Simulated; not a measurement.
# GeH₂O (singlet): correlated methods under varied settings at a displaced geometry (v1)

Aim: run GeH₂O (singlet) at one geometry under a spread of methods and options, and see what each costs and gives.

The runs use an electronic-structure code, Gaussian basis; the settings change from run to run.

23 further runs of the same task are left out: 9 for a known fault of the program, 6 that didn't finish, 8 set aside as unsound or not needed.

## (1) The geometry

The geometry is a PBE0/def2-TZVP stationary point (not a proven minimum) with its atoms shifted at random (size 0.040 Å). No spin-orbit coupling is included. The filled d shell of Ge may be among the frozen orbitals whatever the setting's name suggests; the logs give the count.

4 atoms, charge 0, spin multiplicity 1.

Atoms are counted from 1 here; the program's logs count them from 0.

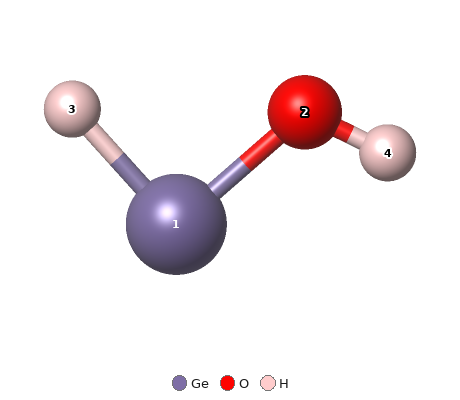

The geometry (germanium purple, oxygen red, hydrogen pink); atoms are numbered from 1 in the order of the file.

## (2) CASCI(4,4)/STO-3G

Input file in.yaml:

```yaml
crystal:
  periodic: [false, false, false]
  atoms:
    - {symbol: Ge, position_ang: [0.000242, -0.042466, 0.339038]}
    - {symbol: O, position_ang: [-0.000591, 0.138243, -1.451883]}
    - {symbol: H, position_ang: [0.047373, 1.581628, 0.525686]}
    - {symbol: H, position_ang: [-0.055404, -0.715561, -1.913126]}
basis:
  gaussian: {orbitals: STO-3G, point_charges: [{charge: 0.50, position_ang: [3.321, 0.115, 0.198]}]}
hamiltonian: {pseudopotentials: {relativity: none}}
correlation: {active_space: {window: {electrons: 4, orbitals: 4}, fixed_orbitals: true}}
scf: {lower_state_search: off}
output: {forces: true}
```

Started as:

```console
dft run in.yaml --threads 1 --pin off --events-out ev --progress --plain --max-ram 2393MiB
```

Log:

```text
Functional definition: HF
  name "HF"
  cite "Fock, Z. Phys. 61, 126 (1930) doi:10.1007/BF01340294"
  parent pbe
  exchange = exact_x
  correlation = 0
these checks for a lower state are left out or cut short: starts, cluster_reference, orbital_swaps, neighbouring_geometries, increment
274 factors; integrals over basis functions are off by at most 4.8e-5 eV
mean field evaluation 1: about -57868.9076 eV, gradient 1.9e1 eV
mean field evaluation 2: about -57868.9392 eV, gradient 2.0e1 eV
mean field evaluation 4: about -57870.3766 eV, gradient 1.4e0 eV
mean field evaluation 8: about -57870.3888 eV, gradient 1.8e-2 eV
mean field -57870.38882560 eV, -2126.6975633823 hartree, gradient 1.1e-6 eV, S^2 0.000000; 0 other end points of the search recorded, 0 dependent functions left out
reference -57870.38882560 eV, -2126.6975633823 hartree; 21, 21 occupied and 4, 4 virtual orbitals, 274 factors
state -57870.88557474 eV, -2126.7158185766 hartree
the calculation of the forces begins
Total energy: -57870.88557474 eV, -2126.7158185766 hartree
Atom 0 at     0.000242    -0.042466     0.339038 Å, force    -0.036221     3.383912    -2.887213 eV/Å
Atom 1 at    -0.000591     0.138243    -1.451883 Å, force     0.060431     0.758091     3.459999 eV/Å
Atom 2 at     0.047373     1.581628     0.525686 Å, force    -0.055168    -3.111362    -0.255548 eV/Å
Atom 3 at    -0.055404    -0.715561    -1.913126 Å, force    -0.069159    -1.052429    -0.323276 eV/Å
Dipole moment:    -0.098895    -0.261732    -0.065119 e Å
Checks for a lower state left out: starts, cluster_reference, orbital_swaps, neighbouring_geometries, increment
```

Run time: 0.21 s. Hardware: 1 thread of Arm Neoverse V2, shared host.

From the report: 36 determinants; active occupations 1.98, 1.96, 0.04, 0.02.

## (3) MP2 on UHF/cc-pVDZ

Input file in.yaml:

```yaml
crystal:
  periodic: [false, false, false]
  atoms:
    - {symbol: Ge, position_ang: [0.000242, -0.042466, 0.339038]}
    - {symbol: O, position_ang: [-0.000591, 0.138243, -1.451883]}
    - {symbol: H, position_ang: [0.047373, 1.581628, 0.525686]}
    - {symbol: H, position_ang: [-0.055404, -0.715561, -1.913126]}
basis:
  gaussian: {orbitals: cc-pVDZ}
magnetization: {spin_polarized: true, initial_magnetization: 0}
correlation: {method: mp2, electrons: all}
```

Launched as before.

Log:

```text
Functional definition: HF
  name "HF"
  cite "Fock, Z. Phys. 61, 126 (1930) doi:10.1007/BF01340294"
  parent pbe
  exchange = exact_x
  correlation = 0
543 factors; integrals over basis functions are off by at most 1.2e-3 eV
mean field evaluation 1: about -58538.9537 eV, gradient 2.4e1 eV
mean field evaluation 2: about -58538.9567 eV, gradient 2.4e1 eV
mean field evaluation 4: about -58541.2737 eV, gradient 1.3e0 eV
mean field evaluation 8: about -58541.2927 eV, gradient 1.1e-3 eV
mean field evaluation 16: about -58541.2917 eV, gradient 5.2e-2 eV
mean field -58541.29268702 eV, -2151.3528255346 hartree, gradient 1.7e-6 eV, S^2 0.000000; 2 other end points of the search recorded, 0 dependent functions left out
reference -58541.29268702 eV, -2151.3528255346 hartree; 21, 21 occupied and 30, 30 virtual orbitals, 543 factors
second order -8.25791807 eV of doubles, -0.00000000 eV of singles
Total energy: -58549.55060509 eV, -2151.6562984264 hartree
```

Run time: 0.93 s. Hardware: 1 thread of Arm Neoverse V2, shared host.

From the report: ⟨S²⟩ of the determinant 0.000 (pure singlet: 0.00).

## (4) CISD/cc-pVDZ

in.yaml, as its differences from that of step 3:

```diff
@@ -9,3 +9,3 @@
   gaussian: {orbitals: cc-pVDZ}
-magnetization: {spin_polarized: true, initial_magnetization: 0}
-correlation: {method: mp2, electrons: all}
+correlation: {active_space: {ras: {orbitals: [6, 0, 30], electrons: 12, max_holes: 2, max_particles: 2}, fixed_orbitals: true}}
+scf: {lower_state_search: off}
```

Same command.

Log:

```text
Functional definition: HF
  name "HF"
  cite "Fock, Z. Phys. 61, 126 (1930) doi:10.1007/BF01340294"
  parent pbe
  exchange = exact_x
  correlation = 0
these checks for a lower state are left out or cut short: stability, starts, cluster_reference, orbital_swaps, neighbouring_geometries, increment
543 factors; integrals over basis functions are off by at most 1.2e-3 eV
mean field evaluation 1: about -58538.9537 eV, gradient 3.4e1 eV
mean field evaluation 2: about -58538.9567 eV, gradient 3.4e1 eV
mean field evaluation 4: about -58541.2737 eV, gradient 1.9e0 eV
mean field evaluation 8: about -58541.2926 eV, gradient 1.0e-1 eV
mean field -58541.29268702 eV, -2151.3528255346 hartree, gradient 1.9e-6 eV, S^2 0.000000; 0 other end points of the search recorded, 0 dependent functions left out
reference -58541.29268702 eV, -2151.3528255346 hartree; 21, 21 occupied and 30, 30 virtual orbitals, 543 factors
state -58548.66809944 eV, -2151.6238669419 hartree
Total energy: -58548.66809944 eV, -2151.6238669419 hartree
Checks for a lower state left out: stability, starts, cluster_reference, orbital_swaps, neighbouring_geometries, increment
```

It took 0.93 s on 1 thread of Arm Neoverse V2, shared host.

From the report: 45,811 determinants.

## (5) CCSD(T) on RHF/STO-3G

Input file in.yaml:

```yaml
crystal:
  periodic: [false, false, false]
  atoms:
    - {symbol: Ge, position_ang: [0.000242, -0.042466, 0.339038]}
    - {symbol: O, position_ang: [-0.000591, 0.138243, -1.451883]}
    - {symbol: H, position_ang: [0.047373, 1.581628, 0.525686]}
    - {symbol: H, position_ang: [-0.055404, -0.715561, -1.913126]}
basis:
  gaussian: {orbitals: STO-3G, point_charges: [{charge: -1.00, position_ang: [4.971, 0.213, 0.016]}]}
magnetization: {spin_polarized: false}
correlation: {method: ccsd_t, electrons: valence}
accuracy: high
```

Same command.

Log:

```text
Functional definition: HF
  name "HF"
  cite "Fock, Z. Phys. 61, 126 (1930) doi:10.1007/BF01340294"
  parent pbe
  exchange = exact_x
  correlation = 0
349 factors; integrals over basis functions are off by at most 3.6e-9 eV
mean field evaluation 1: about -57869.1227 eV, gradient 2.0e1 eV
mean field evaluation 2: about -57869.1749 eV, gradient 2.0e1 eV
mean field evaluation 4: about -57870.6472 eV, gradient 1.4e0 eV
mean field evaluation 8: about -57870.6592 eV, gradient 2.0e-2 eV
mean field evaluation 16: about -57870.2928 eV, gradient 9.2e0 eV
mean field -57870.65919616 eV, -2126.7074993172 hartree, gradient 1.9e-8 eV, S^2 0.000000; 0 other end points of the search recorded, 0 dependent functions left out
10 core orbitals not correlated: weight in the atoms' cores, before any rotation towards them, 1.000 or more for the frozen orbitals, at most 0.000 for the correlated occupied ones
reference -57870.65919616 eV, -2126.7074993172 hartree; 11, 11 occupied and 4, 4 virtual orbitals, 349 factors
second order -2.12828562 eV of doubles, -0.00000000 eV of singles
cycle   1  -2.39618781 eV  change   -2.7e-1 eV  update   1.1e-1
cycle   2  -2.64616385 eV  change   -2.5e-1 eV  update   3.9e-2
cycle   3  -2.74963222 eV  change   -1.0e-1 eV  update   2.8e-2
cycle   4  -2.74778781 eV  change    1.8e-3 eV  update   7.2e-3
cycle   5  -2.74735627 eV  change    4.3e-4 eV  update   2.6e-3
cycle   6  -2.74727293 eV  change    8.3e-5 eV  update   8.0e-4
cycle   7  -2.74697307 eV  change    3.0e-4 eV  update   2.2e-4
cycle   8  -2.74706475 eV  change   -9.2e-5 eV  update   6.3e-5
cycle   9  -2.74711770 eV  change   -5.3e-5 eV  update   2.7e-5
cycle  10  -2.74710318 eV  change    1.5e-5 eV  update   1.1e-5
cycle  11  -2.74709988 eV  change    3.3e-6 eV  update   5.7e-6
cycle  12  -2.74709890 eV  change    9.7e-7 eV  update   2.6e-6
cycle  13  -2.74710075 eV  change   -1.8e-6 eV  update   1.2e-6
cycle  14  -2.74710146 eV  change   -7.0e-7 eV  update   4.5e-7
cycle  15  -2.74710144 eV  change    1.4e-8 eV  update   1.8e-7
cycle  16  -2.74710131 eV  change    1.3e-7 eV  update   7.1e-8
cycle  17  -2.74710131 eV  change   -1.3e-9 eV  update   2.7e-8
cycle  18  -2.74710097 eV  change    3.5e-7 eV  update   7.2e-8
cycle  19  -2.74710094 eV  change    2.3e-8 eV  update   2.8e-8
cycle  20  -2.74710092 eV  change    2.6e-8 eV  update   1.2e-8
cycle  21  -2.74710092 eV  change   -1.1e-9 eV  update   4.0e-9
cycle  22  -2.74710092 eV  change   -1.0e-9 eV  update   1.6e-9
perturbative correction -0.14344329 eV, -0.0052714437 hartree
Total energy: -57873.54974037 eV, -2126.8137248576 hartree
```

Run time: 0.24 s. Hardware: 1 thread of Arm Neoverse V2, shared host.

From the report: correlation -2.8905 eV; T1 0.023; largest double amplitude 0.08.

## (6) MP2 on UHF/cc-pVDZ

Input file in.yaml:

```yaml
crystal:
  periodic: [false, false, false]
  atoms:
    - {symbol: Ge, position_ang: [0.000242, -0.042466, 0.339038]}
    - {symbol: O, position_ang: [-0.000591, 0.138243, -1.451883]}
    - {symbol: H, position_ang: [0.047373, 1.581628, 0.525686]}
    - {symbol: H, position_ang: [-0.055404, -0.715561, -1.913126]}
basis:
  gaussian: {orbitals: cc-pVDZ}
magnetization: {spin_polarized: true, initial_magnetization: 0}
correlation: {method: mp2, electrons: outside_noble_gas}
```

Same command.

Log:

```text
Functional definition: HF
  name "HF"
  cite "Fock, Z. Phys. 61, 126 (1930) doi:10.1007/BF01340294"
  parent pbe
  exchange = exact_x
  correlation = 0
543 factors; integrals over basis functions are off by at most 1.2e-3 eV
mean field evaluation 1: about -58538.9537 eV, gradient 2.4e1 eV
mean field evaluation 2: about -58538.9567 eV, gradient 2.4e1 eV
mean field evaluation 4: about -58541.2737 eV, gradient 1.3e0 eV
mean field evaluation 8: about -58541.2927 eV, gradient 1.1e-3 eV
mean field evaluation 16: about -58541.2917 eV, gradient 5.2e-2 eV
mean field -58541.29268702 eV, -2151.3528255346 hartree, gradient 1.7e-6 eV, S^2 0.000000; 2 other end points of the search recorded, 0 dependent functions left out
15 core orbitals not correlated: weight in the atoms' cores, before any rotation towards them, 0.995 or more for the frozen orbitals, at most 0.007 for the correlated occupied ones
reference -58541.29268702 eV, -2151.3528255346 hartree; 6, 6 occupied and 30, 30 virtual orbitals, 543 factors
second order -7.47323580 eV of doubles, -0.00000000 eV of singles
Total energy: -58548.76592282 eV, -2151.6274618846 hartree
```

It took 0.84 s on 1 thread of Arm Neoverse V2, shared host.

From the report: ⟨S²⟩ of the determinant 0.000 (pure singlet: 0.00).

(Part 1 of 2 ends here.)
